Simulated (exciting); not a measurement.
# Core excitons at the Cl L₂,₃ edge of CdCl2, part 2 of 3

Aim: the Cl L₂,₃ absorption edge of CdCl2 with the electron–hole interaction treated explicitly, and what each term of the kernel does.

exciting sodium; X-ray absorption, core-level Bethe-Salpeter equation, exchange and statically screened direct term, Tamm-Dancoff, all-electron LAPW+lo LDA.

So far. Step 3 (A richer basis for the empty states): Against the first ground state the total energy moves by -12 meV an atom and the gap by -0.03 eV.

The database entry behind the starting cell has ideal inner coordinates that were not refined, so it need not match the best structure at ambient conditions.

## (4) Screening, kernels and BSE for Cl atom 2

The absorber has nearest neighbours 3 Cd at 2.66 Å (site symmetry 3m).

input.xml reads:

```
<input>
  <title>CdCl2</title>
  <structure speciespath="." autormt="false" epslat="1.0e-5">
    <crystal>
      <basevect>3.6377227892 2.1002402316 10.9982060433</basevect>
      <basevect>-3.6377227892 2.1002402316 10.9982060433</basevect>
      <basevect>0.0000000000 -4.2004804632 10.9982060433</basevect>
    </crystal>
    <species speciesfile="Cd.xml" rmt="2.300">
      <atom coord="0.0000000000 0.0000000000 0.0000000000"/>
    </species>
    <species speciesfile="Cl.xml" rmt="2.300">
      <atom coord="0.7500000000 0.7500000000 0.7500000000"/>
      <atom coord="0.2500000000 0.2500000000 0.2500000000"/>
    </species>
  </structure>
  <groundstate do="skip" xctype="LDA_PW" ngridk="4 4 4" rgkmax="7" gmaxvr="14" nempty="8" swidth="0.001" maxscl="100" epsengy="1e-5"/>
  <xs xstype="BSE" ngridk="3 3 3" ngridq="3 3 3" vkloff="0.097 0.273 0.493" rgkmax="7" nempty="31" gqmax="3" lmaxapwwf="5" lmaxemat="3" broad="0.01654" tevout="true">
    <energywindow intv="6.382 8.061" points="456"/>
    <screening screentype="full" nempty="53"/>
    <BSE xas="true" xasspecies="2" xasatom="1" xasedge="L23" bsetype="singlet" nstlxas="1 27"/>
    <qpointset>
      <qpoint>0 0 0</qpoint>
    </qpointset>
    <plan>
      <doonly task="xsgeneigvec"/>
      <doonly task="writepmatxs"/>
      <doonly task="scrgeneigvec"/>
      <doonly task="scrwritepmat"/>
      <doonly task="screen"/>
      <doonly task="scrcoulint"/>
    </plan>
  </xs>
</input>
```

input.xml for the exchange start (cutoff and plan only) reads:

```
  gqmax="2.5"
  <plan>
    <doonly task="exccoulint"/>
  </plan>
```

input.xml for the last start (plan only) reads:

```
  <plan>
    <doonly task="bse"/>
  </plan>
```

Run with:

```console
OMP_NUM_THREADS=1 mpirun -n 2 exciting
OMP_NUM_THREADS=1 mpirun -n 2 exciting
OMP_NUM_THREADS=2 exciting
```

Numbers of over 12 decimals in the logs are rounded to 6 here.

What it wrote:

```text
| EXCITING SODIUM started for task xsgeneigvec ( 301)                          =
One-shot GS runs for BSE calculations
One-shot GS runs for k+qmt/2 grids
Info(xsgeneigvec): Generating eigenvectors for Q-point      1
Info(xsgeneigvec): Generation of eigenvectors finished
| EXCITING SODIUM started for task writepmatxs ( 320)                          =
Info(writepmatxs): Momentum matrix elements finished
| EXCITING SODIUM started for task scrgeneigvec ( 401)                         =
One-shot GS runs for BSE calculations
One-shot GS runs for k+qmt/2 grids
Info(xsgeneigvec): Generating eigenvectors for Q-point      1
Using screening GS parameters.
Info(xsgeneigvec): Generation of eigenvectors finished
| EXCITING SODIUM started for task scrwritepmat ( 420)                         =
Info(writepmatxs): Momentum matrix elements finished
Info(scrwritepmat): Momentum matrix elements for screening finished
| EXCITING SODIUM started for task screen ( 430)                               =
Info(screenlauncher): Calculating screening for unshifted q-grid.
Info(screenlauncher): Number of q points:       6
Info(screenlauncher): lowest (partially)  unoccupied state:     17
Info(screenlauncher): highest (partially) occupied state  :     16
Info(screenlauncher): number of occupied states considered:   16
Info(screenlauncher): number of unoccupied states considered:   54
Info(screenlauncher): Starting loop over q-points
Info(screenlauncher): Screening for unshifted q-grid finished
Info(screenlauncher): Screening finished
| EXCITING SODIUM started for task scrcoulint ( 440)                           =
Info(scrcoulintlauncher): Setting up screened Coulomb interaction matrix W.
Info(scrcoulintlauncher): Using momentum transfer vectors from list :   1 to  1
Info(scrcoulintlauncher): Calculating screened Coulomb interaction matrix W
Info(scrcoulintlauncher): Momentum transfer list index: iqmt=  1
Info(scrcoulintlauncher): Momentum transfer: vqmtl=   0.000   0.000   0.000
Info(scrcoulintlauncher): Calculating RR block of W
Info(scrcoulint): Inspecting occupations...
Info(setranges_modxs): Number of non-reduced k-points:       27
Info(setranges_modxs): Number of states considered:       48
Info(setranges_modxs): Number of (partially) occupied states:       10
Info(setranges_modxs): Highest (partially) occupied states:       16
Info(setranges_modxs): Number of (partially) unoccupied states:       32
Info(setranges_modxs): Lowest (partially) unoccupied states:       17
Info(scrcoulint): Selecting transitions...
Info(select_transitions): Inspecting transitions in the  band interval:
  lowest occupied state:   5
  highest occupied state:  10
  lowest unoccupied state:  17
  highest unoccupied state:  43
  Opening gap with a scissor of:      0.000/H      0.000/eV
Info(select_transitions): Number of participating transitions:    4374
Info(scrcoulint): Size of file SCCLI will be about     0.147823 GB
Info(scrcoulint): Using q-grid
Info(scrcoulint): Number of reduced q-points:      6
Info(scrcoulint): Number of non-reduced q-points:     27
Info(scrcoulint): Calculating W(G1,G2,qr) fourier coefficients
Info(scrcoulint): Calculating W matrix elements
Info(scrcoulintlauncher): Screened coulomb interaction finished for iqmt=   1
| EXCITING SODIUM started for task exccoulint ( 441)                           =
Info(exccoulintlauncher): Setting up exchange interaction matrix V.
Info(exccoulintlauncher): Using momentum transfer vectors from list :   1 to  1
Info(exccoulintlauncher):Calculating exchange interaction matrix V
Info(exccoulintlauncher): Momentum transfer list index: iqmt=  1
Info(exccoulintlauncher): Momentum transfer: vqmtl=   0.000   0.000   0.000
Info(exccoulintlauncher): Calculating RR block of V
Info(exccoulint): Inspecting occupations...
Info(setranges_modxs): Number of non-reduced k-points:       27
Info(setranges_modxs): Number of states considered:       48
Info(setranges_modxs): Number of (partially) occupied states:       10
Info(setranges_modxs): Highest (partially) occupied states:       16
Info(setranges_modxs): Number of (partially) unoccupied states:       32
Info(setranges_modxs): Lowest (partially) unoccupied states:       17
Info(exccoulint): Selecting transitions...
Info(select_transitions): Inspecting transitions in the  band interval:
  lowest occupied state:   5
  highest occupied state:  10
  lowest unoccupied state:  17
  highest unoccupied state:  43
  Opening gap with a scissor of:      0.000/H      0.000/eV
Info(select_transitions): Number of participating transitions:    4374
Info(exccoulint): Size of file EXCLI will be about     0.147823 GB
Info(exccoulint): Generating plane wave matrix elements for momentum transfer iqmt=   1
  Timing (in seconds)	   :     814.169
Info(exccoulint): Generating V matrix elements
Info(exccoulint): Zeroing Coulomb potential at G+qmt index:  1
Info(exccoulintlauncher): Exchange interaction finished for iqmt=   1
| EXCITING SODIUM started for task bse ( 445)                                  =
Info(bselauncher): Init time:    0.811886
Info(bselauncher): Setting up and diagonalizing BSE Hamiltonian.
Info(bselauncher): Using momentum transfer vectors from list :   1 to  1
Info(bselauncher): Distributing qmt-points over   1 processes.
Info(bselauncher): BSE type: singlet
Info(bselauncher): Momentum transfer list index: iqmt=  1
Info(bselauncher): Momentum transfer: vqmtl=   0.000   0.000   0.000
Info(bse): Inspecting occupations...
Info(setranges_modxs): Number of non-reduced k-points:       27
Info(setranges_modxs): Number of states considered:       48
Info(setranges_modxs): Number of (partially) occupied states:       10
Info(setranges_modxs): Highest (partially) occupied states:       16
Info(setranges_modxs): Number of (partially) unoccupied states:       32
Info(setranges_modxs): Lowest (partially) unoccupied states:       17
Info(select_transitions): Inspecting transitions in the  band interval:
  lowest occupied state:   5
  highest occupied state:  10
  lowest unoccupied state:  17
  highest unoccupied state:  43
  Opening gap with a scissor of:      0.000/H      0.000/eV
Info(select_transitions): Number of participating transitions:    4374
Info(bse): Selecting transitions...
Info(bse):bsegap (eV):   186.209032
Info(bse): Assembling BSE matrix
  RR/RA blocks of global BSE-Hamiltonian:
  Size of the Hamiltonian:    4374
  Number of k-points:      27
  Distributing matrix to   1 processes
  Local matrix shape   4374 x  4374
Info(bse): max local RAM needed for BSE matrices ~     0.285087 GB
Info(setup_bse_block): Setting up RR part of hamiltonian
Info(setup_bse_block): Singlet spin state
Info(bse): Diagonalizing RR Hamiltonian (TDA)
Info(bse): Invoking Lapack routine ZHEEVR
      4374 eigen solutions found in the interval:
         i1=       1 i2=    4374
Info(bse): Writing excition energies and oscillator strengths to text file.
Info(makespectrum_dist): Making spectrum using formula for coupling with time reversed AR basis.
Info(makespectrum_dist): Using formalism for vanishing momentum transfer.
Info(writederived): Writing quantities derived from the macroscopic dielectric function.
Info(bselauncher): Spectrum finished for iqmt=  1
Info(bselauncher): All done for BSE type singlet
```

Run time: 20 min. Hardware: 2 MPI ranks of Arm Neoverse V1, shared host.

Wall time by task: xsgeneigvec 4.6 s, writepmatxs 5.7 s, scrgeneigvec 3.2 s, scrwritepmat 2.5 s, screen 84 s, scrcoulint 3.1 min, exccoulint 14 min, bse 70 s.

The Cl L₂,₃ spectrum of Cl atom 2 (energy from the Kohn–Sham onset, core level to the lowest empty state found on the meshes used, 185.67 eV; the ground-state mesh sets it, and the shifted mesh has its lowest transition 0.54 eV above it; Im ε scaled to the maximum of the singlet run; cut below the end of the band set):

```
E (eV)  isotropic  ε ⊥ c  ε ∥ c
  -2.0       0.03   0.03   0.03
  -1.0       0.09   0.09   0.11
   0.0       0.09   0.09   0.09
   1.0       0.12   0.11   0.13
   2.0       0.20   0.19   0.22
   3.0       0.26   0.27   0.26
   4.0       0.46   0.47   0.43
   5.0       0.52   0.53   0.49
   6.0       0.58   0.57   0.61
   7.0       0.56   0.57   0.55
   8.0       0.68   0.66   0.70
   9.0       0.75   0.76   0.74
  10.0       0.92   0.91   0.95
  11.0       0.95   0.97   0.91
  12.0       0.92   0.91   0.93
  13.0       0.87   0.86   0.88
  14.0       0.76   0.75   0.77
  15.0       0.77   0.79   0.73
  16.0       0.69   0.69   0.67
  17.0       0.55   0.54   0.57
  18.0       0.52   0.51   0.54
  19.0       0.49   0.48   0.50
```

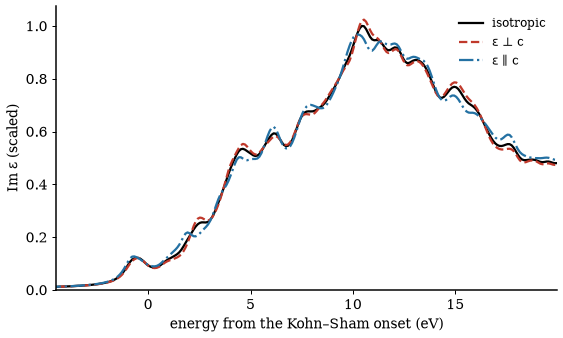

The Cl L₂,₃ edge of Cl atom 2.

Maxima (height): 4.6 eV (0.53), 6.1 eV (0.59), 10.4 eV (1.00) and 14.9 eV (0.77).

The Hamiltonian has 4374 rows. The lowest groups of eigenvalues and the brightest ones, on the scale above (the program counts from the shifted mesh's onset, 0.54 eV higher). Core spinors bring spin-forbidden partners, so dark means forbidden by spin or by symmetry, and the shifted mesh splits states that symmetry would keep together:

```
energy (eV)  states within 10 meV  relative strength
     -0.831                     2               0.58
     -0.818                     2               0.45
     -0.464                     1              0.049
     -0.453                     2               0.31
     -0.443                     1               0.20
     -0.363                     2               0.27
      1.872                     4               0.83
      2.562                     6               0.90
      4.419                     6               0.90
      8.254                     6               0.99
     10.531                     6               1.00
     11.570                     6               0.93
     12.111                     6               0.85
```

## (5) Independent particles

Edit input.xml of step 4 so:

```diff
@@ -20,3 +20,3 @@
     <screening screentype="full" nempty="53"/>
-    <BSE xas="true" xasspecies="2" xasatom="1" xasedge="L23" bsetype="singlet" nstlxas="1 27"/>
+    <BSE xas="true" xasspecies="2" xasatom="1" xasedge="L23" bsetype="IP" nstlxas="1 27"/>
     <qpointset>
@@ -25,8 +25,3 @@
     <plan>
-      <doonly task="xsgeneigvec"/>
-      <doonly task="writepmatxs"/>
-      <doonly task="scrgeneigvec"/>
-      <doonly task="scrwritepmat"/>
-      <doonly task="screen"/>
-      <doonly task="scrcoulint"/>
+      <doonly task="bse"/>
     </plan>
```

Run with:

```console
OMP_NUM_THREADS=2 exciting
```

What it wrote:

```text
| EXCITING SODIUM started for task bse ( 445)                                  =
Info(bselauncher): Init time:    0.823907
Info(bselauncher): Setting up and diagonalizing BSE Hamiltonian.
Info(bselauncher): Using momentum transfer vectors from list :   1 to  1
Info(bselauncher): Distributing qmt-points over   1 processes.
Info(bselauncher): BSE type: IP
Info(bselauncher): Momentum transfer list index: iqmt=  1
Info(bselauncher): Momentum transfer: vqmtl=   0.000   0.000   0.000
Info(bse): Inspecting occupations...
Info(setranges_modxs): Number of non-reduced k-points:       27
[...]
highest unoccupied state:  43
  Opening gap with a scissor of:      0.000/H      0.000/eV
Info(select_transitions): Number of participating transitions:    4374
Info(bse): Selecting transitions...
Info(bse):bsegap (eV):   186.209032
Info(bse): IP requested, nothing much to do
Info(bse): Writing excition energies and oscillator strengths to text file.
Info(makespectrum_dist): Making spectrum using formula for coupling with time reversed AR basis.
Info(makespectrum_dist): Using formalism for vanishing momentum transfer.
Info(writederived): Writing quantities derived from the macroscopic dielectric function.
Info(bselauncher): Spectrum finished for iqmt=  1
Info(bselauncher): All done for BSE type IP
```

Wall time 1.5 s (2 threads).

Maxima (height): 14.6 eV (0.96), 17.2 eV (0.96) and 18.7 eV (0.84). Against the singlet run the r.m.s. difference is 47 %. Moving the earlier curve by +4.4 eV leaves 13 %. The highest maximum lies at 14.6 eV (0.96), against 10.4 eV (1.00).

## (6) Exchange alone

Edit input.xml of step 5 so:

```diff
@@ -20,3 +20,3 @@
     <screening screentype="full" nempty="53"/>
-    <BSE xas="true" xasspecies="2" xasatom="1" xasedge="L23" bsetype="IP" nstlxas="1 27"/>
+    <BSE xas="true" xasspecies="2" xasatom="1" xasedge="L23" bsetype="RPA" nstlxas="1 27"/>
     <qpointset>
```

Run with:

```console
OMP_NUM_THREADS=2 exciting
```

What it wrote:

```text
| EXCITING SODIUM started for task bse ( 445)                                  =
Info(bselauncher): Init time:    0.811695
Info(bselauncher): Setting up and diagonalizing BSE Hamiltonian.
Info(bselauncher): Using momentum transfer vectors from list :   1 to  1
Info(bselauncher): Distributing qmt-points over   1 processes.
Info(bselauncher): BSE type: RPA
Info(bselauncher): Momentum transfer list index: iqmt=  1
Info(bselauncher): Momentum transfer: vqmtl=   0.000   0.000   0.000
Info(bse): Inspecting occupations...
Info(setranges_modxs): Number of non-reduced k-points:       27
[...]
Info(setup_bse_block): Setting up RR part of hamiltonian
Info(setup_bse_block): Using RPA approximation
Info(bse): Diagonalizing RR Hamiltonian (TDA)
Info(bse): Invoking Lapack routine ZHEEVR
      4374 eigen solutions found in the interval:
         i1=       1 i2=    4374
Info(bse): Writing excition energies and oscillator strengths to text file.
Info(makespectrum_dist): Making spectrum using formula for coupling with time reversed AR basis.
Info(makespectrum_dist): Using formalism for vanishing momentum transfer.
Info(writederived): Writing quantities derived from the macroscopic dielectric function.
Info(bselauncher): Spectrum finished for iqmt=  1
Info(bselauncher): All done for BSE type RPA
```

Elapsed: 72 s, on 2 threads.

Maxima (height): 14.7 eV (0.93), 17.3 eV (0.96) and 18.7 eV (0.86). Against the independent-particle run the r.m.s. difference is 4 %. The highest maximum lies at 17.3 eV (0.96), against 14.6 eV (0.96).

## (7) Direct term alone

Edit input.xml of step 6 so:

```diff
@@ -20,3 +20,3 @@
     <screening screentype="full" nempty="53"/>
-    <BSE xas="true" xasspecies="2" xasatom="1" xasedge="L23" bsetype="RPA" nstlxas="1 27"/>
+    <BSE xas="true" xasspecies="2" xasatom="1" xasedge="L23" bsetype="triplet" nstlxas="1 27"/>
     <qpointset>
```

Run with:

```console
OMP_NUM_THREADS=2 exciting
```

What it wrote:

```text
| EXCITING SODIUM started for task bse ( 445)                                  =
Info(bselauncher): Init time:    0.843496
Info(bselauncher): Setting up and diagonalizing BSE Hamiltonian.
Info(bselauncher): Using momentum transfer vectors from list :   1 to  1
Info(bselauncher): Distributing qmt-points over   1 processes.
Info(bselauncher): BSE type: triplet
Info(bselauncher): Momentum transfer list index: iqmt=  1
Info(bselauncher): Momentum transfer: vqmtl=   0.000   0.000   0.000
Info(bse): Inspecting occupations...
[...]
Info(setup_bse_block): Setting up RR part of hamiltonian
Info(setup_bse_block): Triplet spin state
Info(bse): Diagonalizing RR Hamiltonian (TDA)
Info(bse): Invoking Lapack routine ZHEEVR
      4374 eigen solutions found in the interval:
         i1=       1 i2=    4374
Info(bse): Writing excition energies and oscillator strengths to text file.
Info(makespectrum_dist): Making spectrum using formula for coupling with time reversed AR basis.
Info(makespectrum_dist): Using formalism for vanishing momentum transfer.
Info(writederived): Writing quantities derived from the macroscopic dielectric function.
Info(bselauncher): Spectrum finished for iqmt=  1
Info(bselauncher): All done for BSE type triplet
```

Run time: 72 s. Hardware: 2 threads.

Maxima (height): 4.6 eV (0.57), 6.1 eV (0.63), 10.4 eV (1.03) and 14.9 eV (0.74). Against the singlet run the r.m.s. difference is 5 %.

## (8) Broadening

Changed against the first singlet run: half width (eV) from 0.45 to 1.35.

Edit input.xml of step 7 so:

```diff
@@ -17,6 +17,6 @@
   <groundstate do="skip" xctype="LDA_PW" ngridk="4 4 4" rgkmax="7" gmaxvr="14" nempty="8" swidth="0.001" maxscl="100" epsengy="1e-5"/>
-  <xs xstype="BSE" ngridk="3 3 3" ngridq="3 3 3" vkloff="0.097 0.273 0.493" rgkmax="7" nempty="31" gqmax="3" lmaxapwwf="5" lmaxemat="3" broad="0.01654" tevout="true">
+  <xs xstype="BSE" ngridk="3 3 3" ngridq="3 3 3" vkloff="0.097 0.273 0.493" rgkmax="7" nempty="31" gqmax="3" lmaxapwwf="5" lmaxemat="3" broad="0.04961" tevout="true">
     <energywindow intv="6.382 8.061" points="456"/>
     <screening screentype="full" nempty="53"/>
-    <BSE xas="true" xasspecies="2" xasatom="1" xasedge="L23" bsetype="triplet" nstlxas="1 27"/>
+    <BSE xas="true" xasspecies="2" xasatom="1" xasedge="L23" bsetype="singlet" nstlxas="1 27"/>
     <qpointset>
```

Run with:

```console
OMP_NUM_THREADS=2 exciting
```

What it wrote:

```text
| EXCITING SODIUM started for task bse ( 445)                                  =
Info(bselauncher): Init time:    0.810661
Info(bselauncher): Setting up and diagonalizing BSE Hamiltonian.
Info(bselauncher): Using momentum transfer vectors from list :   1 to  1
Info(bselauncher): Distributing qmt-points over   1 processes.
Info(bselauncher): BSE type: singlet
Info(bselauncher): Momentum transfer list index: iqmt=  1
Info(bselauncher): Momentum transfer: vqmtl=   0.000   0.000   0.000
Info(bse): Inspecting occupations...
[...]
Info(setup_bse_block): Setting up RR part of hamiltonian
Info(setup_bse_block): Singlet spin state
Info(bse): Diagonalizing RR Hamiltonian (TDA)
Info(bse): Invoking Lapack routine ZHEEVR
      4374 eigen solutions found in the interval:
         i1=       1 i2=    4374
Info(bse): Writing excition energies and oscillator strengths to text file.
Info(makespectrum_dist): Making spectrum using formula for coupling with time reversed AR basis.
Info(makespectrum_dist): Using formalism for vanishing momentum transfer.
Info(writederived): Writing quantities derived from the macroscopic dielectric function.
Info(bselauncher): Spectrum finished for iqmt=  1
Info(bselauncher): All done for BSE type singlet
```

It took 74 s on 2 threads.

Against the singlet run the r.m.s. difference is 11 %. The highest maximum lies at 11.0 eV (0.82), against 10.4 eV (1.00). Only the width of each line changes; the area stays. A table step wider than the lines misses their tops.

| E (eV) | first run | this run |
| --- | --- | --- |
| -7.0 | 0.01 | 0.02 |
| -6.0 | 0.01 | 0.03 |
| -5.0 | 0.01 | 0.03 |
| -4.0 | 0.01 | 0.04 |
| -3.0 | 0.02 | 0.05 |
| -2.0 | 0.03 | 0.07 |
| -1.0 | 0.09 | 0.10 |
| 0.0 | 0.09 | 0.13 |
| 1.0 | 0.12 | 0.17 |
| 2.0 | 0.20 | 0.23 |
| 3.0 | 0.26 | 0.30 |
| 4.0 | 0.46 | 0.40 |
| 5.0 | 0.52 | 0.47 |
| 6.0 | 0.58 | 0.53 |
| 7.0 | 0.56 | 0.57 |
| 8.0 | 0.68 | 0.64 |
| 9.0 | 0.75 | 0.71 |
| 10.0 | 0.92 | 0.79 |
| 11.0 | 0.95 | 0.82 |
| 12.0 | 0.92 | 0.81 |
| 13.0 | 0.87 | 0.78 |
| 14.0 | 0.76 | 0.73 |
| 15.0 | 0.77 | 0.68 |
| 16.0 | 0.69 | 0.63 |
| 17.0 | 0.55 | 0.56 |
| 18.0 | 0.52 | 0.51 |
| 19.0 | 0.49 | 0.48 |

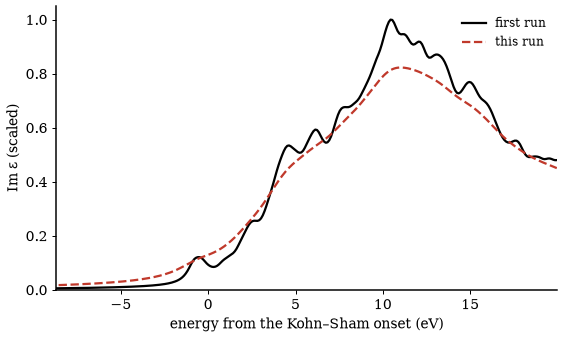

This run beside the first singlet run.

[end of part 2 of 3]

[Banner, clock and machine lines of the logs are left out without a mark of their own.]

[Logs are printed without paths, hosts, clocks, repeated set-up lines and the standing remarks that a program may print on its own settings, such as how far it seeks lower states.]

[Hosts, paths, dates, database ids (printed as entryN), source tags and the programs' standing remarks are cut or masked in the printed files.]
